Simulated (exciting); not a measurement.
**Mg K-edge absorption of MgSe, all-electron BSE**

Wanted: the near-edge spectrum and the bound core excitons at the Mg K edge of MgSe.

Main program and level: exciting sodium; X-ray absorption, core-level Bethe-Salpeter equation, exchange and statically screened direct term, Tamm-Dancoff, all-electron LAPW+lo LDA.

**1. The starting structure**

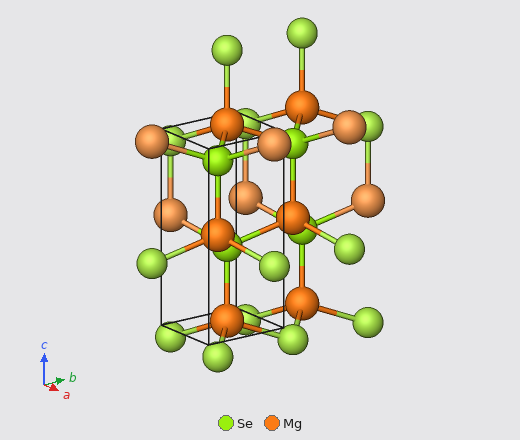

The cell as given, slightly off an axis (selenium green, magnesium orange). 1×2×1 cells are drawn. Some periodic images of atoms are drawn too.

Coordinates:

```xyz
4
Lattice="4.2215 0.0000 0.0000 -2.1107 3.6559 0.0000 0.0000 0.0000 6.8167" Properties=species:S:1:pos:R:3 pbc="T T T"
Se    0.0000    2.4373    2.5678
Se    2.1107    1.2186    5.9761
Mg    0.0000    2.4373    6.8052
Mg    2.1107    1.2186    3.3969
```

Differences between curves are given as r.m.s. difference over r.m.s. height.

**2. Ground state**

The species files are the program's own, with muffin-tin radii set in the input.

Input file input.xml:

```
<input>
  <title>MgSe</title>
  <structure speciespath="." autormt="false" epslat="1.0e-5">
    <crystal>
      <basevect>7.9774168758 0.0000000000 0.0000000000</basevect>
      <basevect>-3.9887084380 6.9086456711 0.0000000000</basevect>
      <basevect>0.0000000000 0.0000000000 12.8817297652</basevect>
    </crystal>
    <species speciesfile="Se.xml" rmt="2.300">
      <atom coord="0.3333333333 0.6666666667 0.3766877600"/>
      <atom coord="0.6666666667 0.3333333333 0.8766877600"/>
    </species>
    <species speciesfile="Mg.xml" rmt="2.300">
      <atom coord="0.3333333333 0.6666666667 0.9983122400"/>
      <atom coord="0.6666666667 0.3333333333 0.4983122400"/>
    </species>
  </structure>
  <groundstate do="fromscratch" xctype="LDA_PW" ngridk="4 4 2" rgkmax="7" gmaxvr="14" nempty="8" swidth="0.001" maxscl="100" epsengy="1e-5"/>
</input>
```

On the command line:

```sh
OMP_NUM_THREADS=1 mpirun -n 2 exciting
```

Log:

```text
EXCITING SODIUM started
********************************************************************************
* Ground-state run starting from atomic densities                              *
********************************************************************************
+ Starting initialization                                                      +
 Lattice vectors (cartesian) :
      7.9774168758      0.0000000000      0.0000000000
     -3.9887084380      6.9086456711      0.0000000000
      0.0000000000      0.0000000000     12.8817297652
 Reciprocal lattice vectors (cartesian) :
      0.7876215328      0.4547335040     -0.0000000000
      0.0000000000      0.9094670079      0.0000000000
      0.0000000000     -0.0000000000      0.4877594408
 Unit cell volume                           :     709.9526605673
 Brillouin zone volume                      :       0.3493897935
 Species :    1 (Se)
     parameters loaded from                 :    Se.xml
     name                                   :    selenium
     nuclear charge                         :     -34.00000000
     electronic charge                      :      34.00000000
     atomic mass                            :  143935.27480000
     muffin-tin radius                      :       2.30000000
     # of radial points in muffin-tin       :     350
     atomic positions (lattice) :
       1 :   0.00000000  0.00000000  0.00000000
       2 :   0.33333333  0.66666667  0.50000000
 Species :    2 (Mg)
     parameters loaded from                 :    Mg.xml
     name                                   :    magnesium
     nuclear charge                         :     -12.00000000
     electronic charge                      :      12.00000000
     atomic mass                            :   44305.30463000
     muffin-tin radius                      :       2.30000000
     # of radial points in muffin-tin       :     300
     atomic positions (lattice) :
       1 :   0.00000000  0.00000000  0.62162448
       2 :   0.33333333  0.66666667  0.12162448
 Total number of atoms per unit cell        :       4
 Spin treatment                             :    spin-unpolarised
 Number of Bravais lattice symmetries       :      24
 Number of crystal symmetries               :      12
 k-point grid                               :       4    4    2
 Total number of k-points                   :       8
 k-point set is reduced with crystal symmetries
 R^MT_min * |G+k|_max (rgkmax)              :       7.00000000
 Species with R^MT_min                      :       1 (Se)
 Maximum |G+k| for APW functions            :       3.04347826
 Maximum |G| for potential and density      :      14.00000000
 G-vector grid sizes                        :      36    36    60
 Total number of G-vectors                  :   32871
 Maximum angular momentum used for
     APW functions                          :       8
     computing H and O matrix elements      :       8
     potential and density                  :       8
     inner part of muffin-tin               :       2
 Total nuclear charge                       :     -92.00000000
 Total electronic charge                    :      92.00000000
 Total core charge                          :      40.00000000
 Total valence charge                       :      52.00000000
 Number of empty states                     :       8
 Total number of valence states             :      35
 Maximum Hamiltonian size                   :     390
 Maximum number of plane-waves              :     346
 Total number of local-orbitals             :      44
 Exchange-correlation type                  :       3
     Perdew-Wang, Phys. Rev. B 45, 13244 (1992)
 Smearing scheme                            :    Gaussian
 Smearing width                             :       0.00100000
 Using multisecant Broyden potential mixing
+ Ending initialization                                                        +
********************************************************************************
* Groundstate module started                                                   *
********************************************************************************
 Output level for this task is set to normal
+ Self-consistent loop started                                                 +
 Density and potential initialised from atomic data
+ SCF iteration number :    1                                                  +
 Total energy                               :     -5261.20082140
 _______________________________________________________________
 Fermi energy                               :         0.06744031
 Kinetic energy                             :      5361.42671975
 Coulomb energy                             :    -10421.46479955
 Exchange energy                            :      -193.19043971
 Correlation energy                         :        -7.97230189
 DOS at Fermi energy (states/Ha/cell)       :         0.00000000
 Electron charges :
     core                                   :        40.00000000
     core leakage                           :         0.00023142
     valence                                :        52.00000000
     interstitial                           :         5.80903362
     charge in muffin-tin spheres :
                  atom     1    Se          :        32.56573135
                  atom     2    Se          :        32.56573135
                  atom     3    Mg          :        10.52975184
                  atom     4    Mg          :        10.52975184
     total charge in muffin-tins            :        86.19096638
     total charge                           :        92.00000000
 Estimated fundamental gap                  :         0.11256385
        valence-band maximum at    1      0.0000  0.0000  0.0000
     conduction-band minimum at    1      0.0000  0.0000  0.0000
[... further iterations ...]
| Convergence targets achieved. Performing final SCF iteration                 +
 Total energy                               :     -5253.41291110
 _______________________________________________________________
 Fermi energy                               :         0.08681664
 Kinetic energy                             :      5367.49184747
 Coulomb energy                             :    -10419.92854056
 Exchange energy                            :      -193.01320088
 Correlation energy                         :        -7.96301713
 DOS at Fermi energy (states/Ha/cell)       :         0.00000000
 Electron charges :
     core                                   :        40.00000000
     core leakage                           :         0.00023335
     valence                                :        52.00000000
     interstitial                           :         6.14764777
     charge in muffin-tin spheres :
                  atom     1    Se          :        32.32265713
                  atom     2    Se          :        32.32265713
                  atom     3    Mg          :        10.60351899
                  atom     4    Mg          :        10.60351899
     total charge in muffin-tins            :        85.85235223
     total charge                           :        92.00000000
 Estimated fundamental gap                  :         0.08794386
        valence-band maximum at    1      0.0000  0.0000  0.0000
     conduction-band minimum at    1      0.0000  0.0000  0.0000
+ Self-consistent loop stopped                                                 +
 STATE.OUT is written
********************************************************************************
* Groundstate module stopped                                                   *
********************************************************************************
 Total time spent (seconds)                 :        27.73
| EXCITING SODIUM stopped                                                      =
```

Wall time 28 s (2 MPI ranks of Arm Neoverse V1, shared host).

The mesh shows a gap of 2.39 eV. Core levels (Dirac, from the valence top):

| atom | level | energy (eV) |
| --- | --- | --- |
| Se | 2s1/2 | -1596.3 |
| Se | 2p1/2 | -1432.7 |
| Se | 2p3/2 | -1391.0 |
| Se | 3s1/2 | -204.9 |
| Se | 3p1/2 | -149.0 |
| Se | 3p3/2 | -143.1 |
| Mg | 1s1/2 | -1247.7 |

**3. A richer basis for the empty states**

Each species file gets more local orbitals, built from u and its energy derivative at 0.15 Ha and u at 0.9 Ha.

input.xml is that of step 2.

Input file SPECIES.xml, added lines:

```
<lo l="L">  <!-- L = 0, 1, 2 -->
  <wf matchingOrder="0" trialEnergy="0.1500" searchE="false"/>
  <wf matchingOrder="1" trialEnergy="0.1500" searchE="false"/>
  <wf matchingOrder="0" trialEnergy="0.9000" searchE="false"/>
</lo>
```

On the command line:

```sh
OMP_NUM_THREADS=1 mpirun -n 2 exciting
```

Log:

```text
EXCITING SODIUM started
********************************************************************************
* Ground-state run starting from atomic densities                              *
********************************************************************************
+ Starting initialization                                                      +
[... lattice and species ...]
 Spin treatment                             :    spin-unpolarised
 Number of Bravais lattice symmetries       :      24
[...]
valence-band maximum at    1      0.0000  0.0000  0.0000
     conduction-band minimum at    1      0.0000  0.0000  0.0000
+ Self-consistent loop stopped                                                 +
 STATE.OUT is written
********************************************************************************
* Groundstate module stopped                                                   *
********************************************************************************
 Total time spent (seconds)                 :        25.03
| EXCITING SODIUM stopped                                                      =
[key lines of the parts left out:]
Total energy                               :     -5253.41378917
Fermi energy                               :         0.08704783
```

Run time: 27 s. Hardware: 2 MPI ranks.

Against the first ground state the total energy moves by -6 meV an atom and the gap by 0.00 eV.

(Part 1 of 3 ends here.)

[Banner, clock and machine lines of the logs are left out without a mark of their own.]

[Logs are printed without paths, hosts, clocks, repeated set-up lines and the standing remarks that a program may print on its own settings, such as how far it seeks lower states.]

[Hosts, paths, dates, database ids (printed as entryN), source tags and the programs' standing remarks are cut or masked in the printed files.]
